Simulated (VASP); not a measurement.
# Co₃O₄: density of states by spin

Co₃O₄, cubic, space group Fd3̄m (No. 227), with a = 8.049 Å. An r²SCAN calculation by VASP (6 × 6 × 6 k-points). Moments: Co 2.6 and 0.1 μB, all in one direction. Other orders can lie lower. The curves are smoothed (Gaussian, σ = 0.1 eV). Projections count the spheres around the atoms.

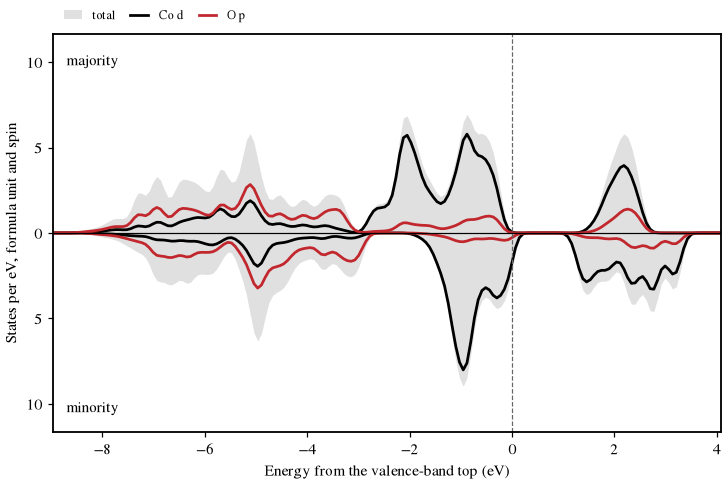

The net spin moment, the surplus of filled majority states, is 3.00 μB per formula unit. The gap is 1.1 eV wide, both spins counted.

r²SCAN as a rule gives too small a gap.

Measured cost: 2.8 min on 8 MPI ranks of Intel Xeon 6975P-C (Granite Rapids), shared host (VASP, SCF and DOS, r2SCAN, spin-polarised, Co3O4, 14 atoms, k-mesh 6×6×6, cutoff 520 eV).
